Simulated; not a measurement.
**Formation energy and levels of the vacancy V_K in KF (Fm-3m)**

Charge states of V_K in KF (Fm-3m), set against the band edges. Model: a cell of 54 host atoms with 1 K taken out.

Main program and level: unnamed code; place-levels on PBEsol runs: charge-transition levels and formation energies with image-charge correction and potential alignment at the atomic sites; PAW set soft_1.

## Step 1: The starting structure

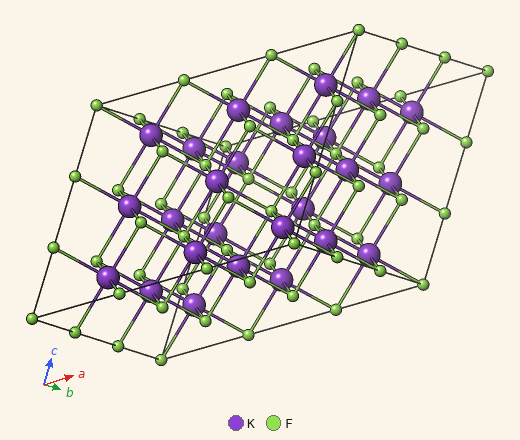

The starting structure, seen from a free direction (potassium purple, fluorine green). Bonds to atoms that aren't drawn are left out. Some periodic images of atoms are drawn too.

The cell holds 53 atoms: 26 K and 27 F. Its edges and angles: a = 11.262 Å, b = 11.262 Å, c = 11.262 Å, α = 60.0°, β = 60.0°, γ = 60.0°. It derives from KF (space group Fm-3m). Nearest the centre at fractional (0.667, 0.667, 0.333): F28 at 2.65 Å, F32 at 2.65 Å, F44 at 2.65 Å, F34 at 2.65 Å, F46 at 2.65 Å, F50 at 2.65 Å, K13 at 3.75 Å, K9 at 3.75 Å.

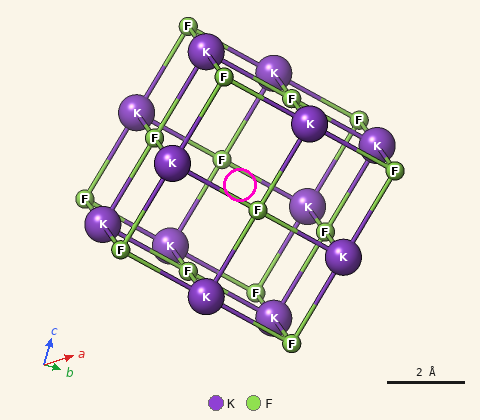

The atoms within 5 Å of the centre. A ring marks the centre wherever it is empty.

Screening for the image-charge correction: ε∞ = 2.02, ε0 = 6.21, from a response run on this crystal (DFPT, PBEsol) at that run's own cell.

The cell's shortest repeat is 11.3 Å.

## Step 2: What was run first

A transition level is the Fermi level at which two charge states cost the same, so each charge needs its own total energy, at its own relaxed structure.

Random displacements of about 0.05 Å break the site symmetry at the start, so that the relaxation can reach a distorted minimum if there is one. Forces are taken at one point at (¼, ¼, ¼). The cell holds 1 electron more than the neutral one, with a uniform background that keeps it neutral on the whole.

The sampling was tested on the host first: at the k-points planned (1x1x1 shifted 0.25 0.25 0.25) its energy lies 0.000 eV an atom from the dense-mesh value, under the bound of 0.02 eV set for this test; that bounds the host's error, not the defect's.

One state's input; the others differ in charge, spin, start and seed, and in occupations where the table says so.

The input, qm1.relax/input.yaml:

```yaml
crystal:
  lattice:
    - [0.0, 7.9632402, 7.9632402]
    - [7.9632402, 0.0, 7.9632402]
    - [7.9632402, 7.9632402, 0.0]
  atoms:
    - { symbol: K, position: [0.0, 0.0, 0.0] }
    - { symbol: F, position: [0.16666667, 0.16666667, 0.16666667] }
[... 6 atom lines left out ...]
    - { symbol: K, position: [0.0, 0.33333333, 0.33333333] }
[... 3 atom lines left out ...]
    - { symbol: K, position: [0.0, 0.66666667, 0.0] }
[... 1 atom line left out ...]
    - { symbol: K, position: [0.0, 0.66666667, 0.33333333] }
[... 5 atom lines left out ...]
    - { symbol: K, position: [0.33333333, 0.0, 0.33333333] }
[... 6 atom lines left out ...]
    - { symbol: F, position: [0.5, 0.5, 0.5] }
[... 3 atom lines left out ...]
    - { symbol: F, position: [0.5, 0.83333333, 0.16666667] }
    - { symbol: K, position: [0.33333333, 0.66666667, 0.33333333] }
    - { symbol: F, position: [0.5, 0.83333333, 0.5] }
    - { symbol: K, position: [0.33333333, 0.66666667, 0.66666667] }
[... 1 atom line left out ...]
    - { symbol: K, position: [0.66666667, 0.0, 0.0] }
[... 1 atom line left out ...]
    - { symbol: K, position: [0.66666667, 0.0, 0.33333333] }
    - { symbol: F, position: [0.83333333, 0.16666667, 0.5] }
[... 3 atom lines left out ...]
    - { symbol: F, position: [0.83333333, 0.5, 0.16666667] }
    - { symbol: K, position: [0.66666667, 0.33333333, 0.33333333] }
    - { symbol: F, position: [0.83333333, 0.5, 0.5] }
    - { symbol: K, position: [0.66666667, 0.33333333, 0.66666667] }
[... 1 atom line left out ...]
    - { symbol: K, position: [0.66666667, 0.66666667, 0.0] }
    - { symbol: F, position: [0.83333333, 0.83333333, 0.16666667] }
    - { symbol: F, position: [0.83333333, 0.83333333, 0.5] }
    - { symbol: K, position: [0.66666667, 0.66666667, 0.66666667] }
    - { symbol: F, position: [0.83333333, 0.83333333, 0.83333333] }
  host:
    repeats: [3, 3, 3]
    atoms:
      - { symbol: K, position: [0.0, 0.0, 0.0] }
      - { symbol: F, position: [0.5, 0.5, 0.5] }
total_charge: -1
basis:
  ecutwfc: 420
  xc_grid: 2
hamiltonian:
  xc: pbesol
  pseudopotentials: { kind: paw, paw: { folder: soft_1 }, xc_functional: pbe }
kpoints:
  mp_grid: { grid: [1, 1, 1], shift: [0.25, 0.25, 0.25] }
scf:
  occupations: { method: fixed }
  max_iter: 100
output:
  forces: true
  charged_corrections:
    epsilon: 2.02
    static_epsilon: 6.21
    defect_position: [0.666667, 0.666667, 0.333333]
relax:
  f_tol: 0.02
  max_steps: 80
  random_displacement: { amplitude: 0.05, seed: 2463 }
checkpoint:
  write: "../qm1.relax.run"
  compress: false
  write_wavefunctions: true
  write_every: 100000
```

Run with:

```
dft run input.yaml --threads 4 --pin off --max-ram 7536MiB --backend cpu --events-out ev --progress --plain --runs-dir out
```

Defect states can disperse in a cell of this size, so the energy is taken again at a 2×2×2 shifted mesh, on the relaxed structure.

The run of this state that the levels use, under PBEsol:

The input, qm1.point/input.yaml:

```yaml
crystal:
  checkpoint: "../qm1.relax.run"
  host: checkpoint
total_charge: -1
basis:
  ecutwfc: 420
  xc_grid: 2
hamiltonian:
  xc: pbesol
  pseudopotentials: { kind: paw, paw: { folder: soft_1 }, xc_functional: pbe }
kpoints:
  mp_grid: { grid: [2, 2, 2], shift: [0.5, 0.5, 0.5] }
scf:
  occupations: { method: fermi_dirac, width: 0.01 }
  max_iter: 100
output:
  forces: true
  eigenvalues: true
  charged_corrections:
    epsilon: 2.02
    static_epsilon: 6.21
    defect_position: [0.666667, 0.666667, 0.333333]
  eigenstates: { localisation: true }
  populations: true
  band_densities: [{ bands: [v1, v1] }, { bands: [c1, c1] }]
  write_density: true
  write_potential: true
  volumetric_format: npy
  elf: true
checkpoint:
  read: "../qm1.relax.run"
  write: "../qm1.point.run"
  compress: false
  write_wavefunctions: false
  write_every: 100000
```

Relaxations under PBEsol at one point at (¼, ¼, ¼); times on 4 threads of Arm Neoverse V2, shared host:

```
charge  moment (μB)  occupations        outcome  steps  largest displacement against the far atoms (Å)     time
    −1            0        fixed      converged      4                                            0.20     40 s
     0            1        fixed      converged      4                                            0.19  6.9 min
    +1            0        fixed  not converged      -                                               -     50 s
    +1            0  fermi-dirac      converged      3                                            0.20     80 s
    +1            2        fixed      converged      4                                            0.20  3.4 min
```

Single points under PBEsol at a 2×2×2 shifted mesh; times on 4 threads of Arm Neoverse V2, shared host:

```
charge  moment (μB)  occupations    outcome     time
    −1            0  fermi-dirac  converged     65 s
     0            1  fermi-dirac  converged    4 min
    +1            0  fermi-dirac  converged     89 s
    +1            2  fermi-dirac  converged  4.8 min
```

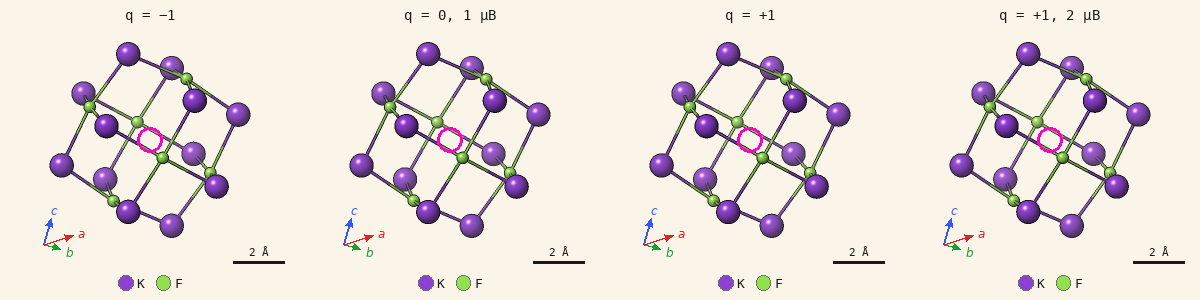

The structures near the centre after relaxation with PBEsol, by charge. A ring marks the centre wherever it is empty.

Distances (Å) from the ideal centre to the nearest atoms after relaxation with PBEsol:

```
charge  moment (μB)      1.      2.      3.      4.      5.      6.
    −1            0  F 2.84  F 2.85  F 2.85  F 2.85  F 2.85  F 2.86
     0            1  F 2.84  F 2.84  F 2.85  F 2.85  F 2.85  F 2.85
    +1            0  F 2.85  F 2.85  F 2.85  F 2.85  F 2.86  F 2.86
    +1            2  F 2.84  F 2.85  F 2.85  F 2.85  F 2.86  F 2.86
```

## Step 3: place-levels, PBEsol

A charged cell interacts with its images and the background, and its potential has another zero than the host's. place-levels removes the first by a point-charge model, screened by the static dielectric constant since the ions have relaxed around the charge, and the second by comparing potentials at atoms far from the defect.

The host is a run of the defect-free crystal in the same cutoffs, grids and k-points, so that basis and sampling errors cancel in part in the differences. Its band edges come from a run of the primitive cell that searches the zone for them. Chemical potentials are energies per atom of K (bcc), run with the same functional and cutoff.

The input, levels.point.yaml:

```yaml
host:
  run: host.point.run
  levels_from: { run: edges.point.run }
states: [qm1.point.run, q0_M1.point.run, qp1.point.run, qp1_M2.point.run]
geometry_from:
  qm1.point.run: qm1.relax.run
  q0_M1.point.run: q0_M1.relax.run
  qp1.point.run: qp1.relax_smeared.run
  qp1_M2.point.run: qp1_M2.relax.run
chemical_potentials:
  K:
    energy: -1516.030681
    dataset: <sha256 of the dataset>
epsilon: 2.02
static_epsilon: 6.21
vertical:
  - { from: qm1.point.run, to: qm1.point_neutral.run }
  - { from: qp1.point.run, to: qp1.point_neutral.run }
  - { from: qp1_M2.point.run, to: qp1_M2.point_neutral.run }
```

Run with:

```
dft place-levels levels.point.yaml -- --threads 4 --pin off --max-ram 7536MiB
```

Numbers of over 12 decimals in the logs are rounded to 6 here.

The program printed:

```text
[... repeated set-up lines and file paths are left out, and long positions are rounded to six places ...]
(+1/0) 0.000 eV above the valence edge (-0.172 eV without the band-filling correction), 6.145 eV under the conduction edge
(0/-1) 0.308 eV above the valence edge, 5.838 eV under the conduction edge
formation energy of charge +1: +5.957 eV with the Fermi level at the valence edge
formation energy of charge 0: +5.957 eV with the Fermi level at the valence edge
formation energy of charge -1: +6.264 eV with the Fermi level at the valence edge
vertical -1 to 0: no energy, since no alignment is typed
  the change from vertical[0].from (qm1.point.run) to vertical[0].to (qm1.point_neutral.run): by its potential at epsilon 2.02 it stands at 0.667 0.667 0.334, with an rms radius of about 5.9 Å (3.4 3.4 3.4 Å across the planes of the cell's vectors); [...]
vertical +1 to 0: no energy, since no alignment is typed
  the change from vertical[1].from (qp1.point.run) to vertical[1].to (qp1.point_neutral.run): by its potential at epsilon 2.02 it stands at 0.166 0.167 0.832, with an rms radius of about 7.3 Å (4.2 4.2 4.2 Å across the planes of the cell's vectors); [...]
vertical +1 to 0: no energy, since no alignment is typed
  the change from vertical[2].from (qp1_M2.point.run) to vertical[2].to (qp1_M2.point_neutral.run): by its potential at epsilon 2.02 it is spread over the cell along a vector, with an rms radius of about 7.7 Å (4.4 4.4 4.4 Å across the planes of the cell's [...]
  edges by pbesol of host.levels_from (edges.point.run), its mesh sampled to repeats of 33.79 Å (the valence edge +0.026 eV and the conduction edge -0.203 eV from those of the host's own run), gap 6.145 eV; the host is sampled to repeats of 22.52 Å
  the defect's cells are sampled to repeats of 22.52 Å, like sampling
  charge +1: -61095.3049 eV with its correction of -0.219 eV, at epsilon 6.21, aligned at sites: -0.5528 eV, mean over 21 atomic sites at or beyond 5.63 Å from the defect at [0.6667, 0.6667, 0.3333], with +0.000000 for the charge's moments and without [...]
  states[3] (qp1_M2.point.run): levels filled in part (TS 0.032 eV): its energy is of no whole electron's
  charge 0: +0.000 eV for its dipole among its images, +0.000 omitted
  states[1] (q0_M1.point.run): levels filled in part (TS 0.020 eV): its energy is of no whole electron's
  charge -1: -61092.2029 eV with its correction of +0.556 eV, at epsilon 6.21, aligned at sites: -0.2218 eV, mean over 21 atomic sites at or beyond 5.63 Å from the defect at [0.6667, 0.6667, 0.3333], with +0.000000 for the charge's moments and without [...]
  charge +1: states[2] (qp1.point.run) stands 0.039 eV higher, with a moment of 0.00 μB against 2.00
  states[2] (qp1.point.run): levels filled in part (TS 0.047 eV): its energy is of no whole electron's
  of states[3] (qp1_M2.point.run): it parts from the run at its places by a charge that spreads by about 4.4 Å along one vector (1.6 Å or more is wide), by its potential at epsilon 2.02, taken for that of held ions (one typed too small widens it), where the [...]
  of states[1] (q0_M1.point.run): its alignment with the host at atomic sites is doubtful: the cell is too small to show whether the defect's potential has decayed: take a larger one
  of states[0] (qm1.point.run): it parts from the run at its places by a charge that spreads by about 3.4 Å along one vector (1.6 Å or more is wide), by its potential at epsilon 2.02, taken for that of held ions (one typed too small widens it), where the cell [...]
  of states[2] (qp1.point.run): it parts from the run at its places by a charge that spreads by about 4.2 Å along one vector (1.6 Å or more is wide), by its potential at epsilon 2.02, taken for that of held ions (one typed too small widens it), where the cell [...]
  of vertical[0].from (qm1.point.run): it parts from the run at its places by a charge that spreads by about 3.4 Å along one vector (1.6 Å or more is wide), by its potential at epsilon 2.02, taken for that of held ions (one typed too small widens it), where [...]
  vertical[0].to (qm1.point_neutral.run): levels filled in part (TS 0.021 eV): its energy is of no whole electron's
  vertical[1].from (qp1.point.run): levels filled in part (TS 0.047 eV): its energy is of no whole electron's
  of vertical[1].from (qp1.point.run): it parts from the run at its places by a charge that spreads by about 4.2 Å along one vector (1.6 Å or more is wide), by its potential at epsilon 2.02, taken for that of held ions (one typed too small widens it), where [...]
  vertical[1].to (qp1.point_neutral.run): levels filled in part (TS 0.020 eV): its energy is of no whole electron's
  vertical[2].from (qp1_M2.point.run): levels filled in part (TS 0.032 eV): its energy is of no whole electron's
  of vertical[2].from (qp1_M2.point.run): it parts from the run at its places by a charge that spreads by about 4.4 Å along one vector (1.6 Å or more is wide), by its potential at epsilon 2.02, taken for that of held ions (one typed too small widens it), [...]
  vertical[2].to (qp1_M2.point_neutral.run): levels filled in part (TS 0.020 eV): its energy is of no whole electron's
```

Wall time 0.41 s (4 threads of Arm Neoverse V2, shared host).

Levels between the charges placed, in eV above the valence top:

```
        gap (eV)  (+1/0)  (0/−1)
PBEsol      6.15    0.00    0.31
```

Corrections by state:

```
charge  moment (μB)  image terms and alignment (eV)  band filling (eV)  ε used  over the lowest of its charge, as the program ranks them, band filling apart (eV)
    +1          2.0                          -0.219             -0.172    6.21                                                                              0.000
     0          1.0                           0.000                  -       -                                                                              0.000
    −1          0.0                           0.556                  -    6.21                                                                              0.000
    +1          0.0                          -0.235                  -    6.21                                                                              0.039
```

The charged structures listed were also run neutral, and place-levels reads from each pair, by the potential or the spins, how wide the charge is by which they differ; that can be the carrier of either run.

```
charge  rms radius (Å)  spread where it is widest against the cell (Å)  wide from (Å)  reading
    +1             7.7                                            4.44           1.59     wide
    −1             5.9                                            3.40           1.59     wide
```

The neutral runs of these pairs need not share the spin of the lowest neutral state, and very wide values only mean spread over the cell.

From the program's caveats on the states, each cut to its opening words:

- charge +1 (2 μB): it parts from the run at its places by a charge that spreads by about 4.4 Å along one vector (1.6 Å or more is wide), by its potential at epsilon 2.02, taken [...]
- charge +1 (2 μB): a band-filling correction moves a carrier to the host's band edge, which changes its energy by -0.172 eV
- charge +1 (2 μB), 0 (1 μB), −1, +1: its alignment with the host at atomic sites is doubtful: the cell is too small to show whether the defect's potential has decayed: take a larger one
- charge −1: it parts from the run at its places by a charge that spreads by about 3.4 Å along one vector (1.6 Å or more is wide), by its potential at epsilon 2.02, taken [...]
- charge +1: it parts from the run at its places by a charge that spreads by about 4.2 Å along one vector (1.6 Å or more is wide), by its potential at epsilon 2.02, taken [...]

The host's formation energy from the elements is -2.715 eV per atom; it sets how far the chemical potentials can move.

Limit set by the element alone; other compounds of these elements are not counted. Chemical potentials from the elements' reference states: F 0.00 eV, K -5.43 eV. Formation energies (F-rich), with the Fermi level at the valence top and at the conduction bottom (gap 6.15 eV):

```
charge  at valence top (eV)  at conduction bottom (eV)  correction included (eV)
    +1                 0.53                       6.67                     -0.39
     0                 0.53                       0.53                      0.00
    −1                 0.84                      -5.31                      0.56
```

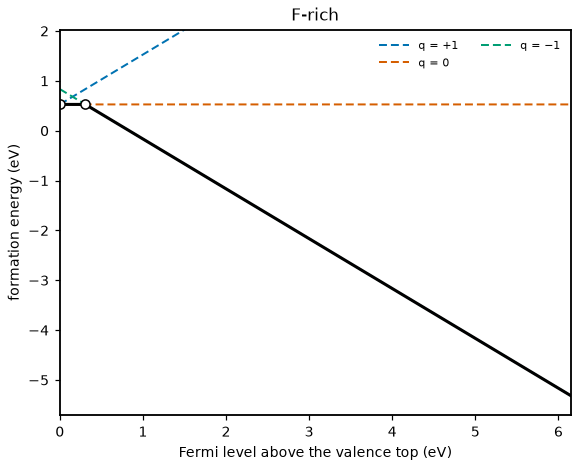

Formation energy against Fermi level; the thick line follows the lowest charge state and circles mark the transition levels.

Limit set by the element alone; other compounds of these elements are not counted. Chemical potentials from the elements' reference states: K 0.00 eV, F -5.43 eV. Formation energies (K-rich), with the Fermi level at the valence top and at the conduction bottom (gap 6.15 eV):

```
charge  at valence top (eV)  at conduction bottom (eV)  correction included (eV)
    +1                 5.96                      12.10                     -0.39
     0                 5.96                       5.96                      0.00
    −1                 6.26                       0.12                      0.56
```

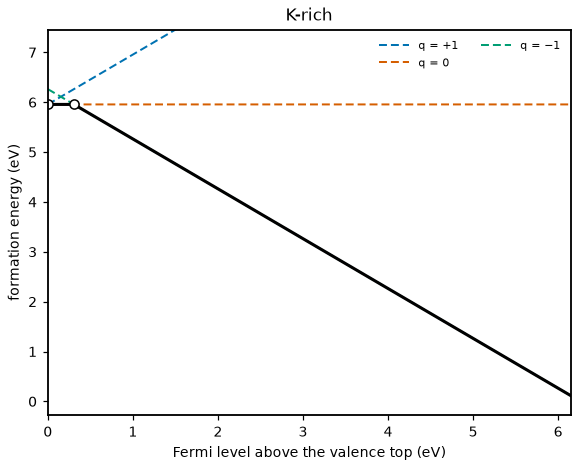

Formation energy against Fermi level; the thick line follows the lowest charge state and circles mark the transition levels.

## Step 4: Summary of results

- gap of the host: 6.15 eV (PBEsol)
- level (plus 1/0): 0.00 eV above the valence top (-0.17 eV above the valence top without the band-filling term)
- level (0/minus 1): 0.31 eV above the valence top
- lowest of the charges placed, just above the valence top (0.02 eV): 0
- lowest of the charges placed, just below the conduction bottom (0.02 eV): −1
- lowest formation energy at mid-gap of the charges run, F-rich: -2.24 eV
- lowest formation energy at mid-gap of the charges run, K-rich: 3.19 eV

**Reading.** Of the charges placed (−1, 0 and +1), the lowest changes at 0.31 eV (0/−1) above the valence top, in a gap of 6.15 eV. (0/−1) lies nearer to a band edge than the share of the finite-size correction in it (0.56 eV), and that correction holds for a localised charge alone. Charges below −1 were not placed, so these runs say nothing of levels that involve them. States placed: +1 at 2 μB and 0 μB; 0 at 1 μB; −1 at 0 μB. Other spin states or structures, where not listed, weren't placed. The program finds carriers beyond a band edge of the host and adds a band-filling term at charge +1 (-0.17 eV); steps to such a charge show no bound level, and a defect level inside a band would be read the same way. The program doubts the alignment of potentials for at least one state, a sign that the cell is small. Keep in mind: PBEsol makes the gap too small and tends to spread out bound carriers; where a gas molecule sets a chemical potential or the host's formation energy, its binding is uncorrected.

[Logs are printed without paths, hosts, clocks, repeated set-up lines and the standing remarks that a program may print on its own settings, such as how far it seeks lower states.]

[Hosts, paths, dates, database ids (printed as entryN), source tags and the programs' standing remarks are cut or masked in the printed files.]

[Where a table of states has a column of steps, it counts the stored structures, which are thinned; the runs took as many ionic steps or more.]

[A defect's name tells the site on which it was built; relaxed atoms can leave that site.]

[For some hosts the program warned that the k-mesh of the response run may be too coarse for force constants and the static dielectric constant; such warnings are not shown here.]
